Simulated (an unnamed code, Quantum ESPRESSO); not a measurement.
# One crystal, two programs: phonons of Rh

Rhodium (Rh, space group Fm3̄m, No. 225); a = 3.779 Å. All runs use PBEsol.

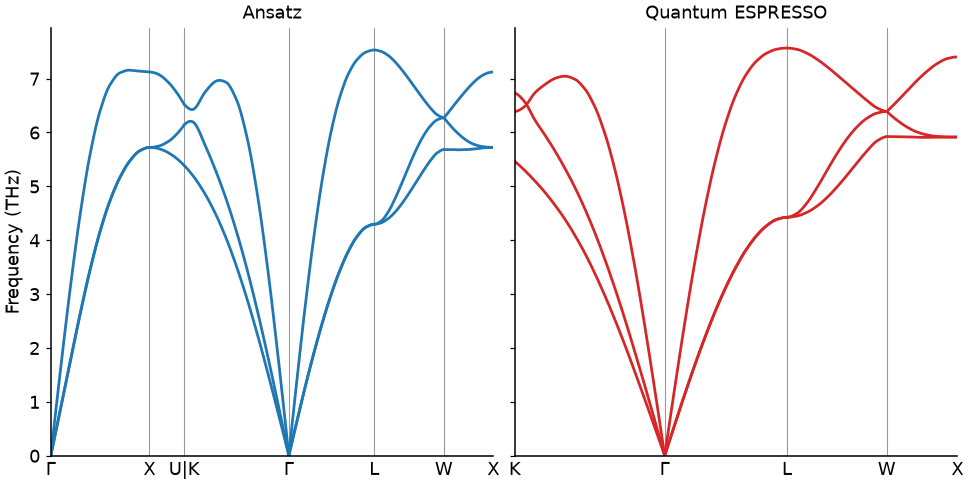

| branch at X | unnamed code (THz) | Quantum ESPRESSO (THz) |
| --- | --- | --- |
| 1 | 5.72 | 5.91 |
| 2 | 5.72 | 5.91 |
| 3 | 7.12 | 7.40 |

At the labelled points that lie on all the meshes, no frequency differs by more than 0.28 THz, or 3.7 % of the highest one. Besides the program, at least the pseudopotentials, the smearing, the cutoffs and the k-point meshes differ between the runs.

Values given without a source come from calculations.

Wall times in the study that this comes from, which may hold more runs than are used here (PBEsol, Rh, 1 atom), on shared hosts:

| program | run | k-mesh | cutoff | q-mesh | hardware | wall time |
| --- | --- | --- | --- | --- | --- | --- |
| unnamed code | DFPT phonons | 24×24×24 | 420 eV | 4×4×4 | 4 threads of Arm Neoverse V2 | 4.4 min |

Each time is that of one step. Some steps read the files of earlier runs, which need not all be listed here.

[This study's Quantum ESPRESSO runs used version 7.5.]
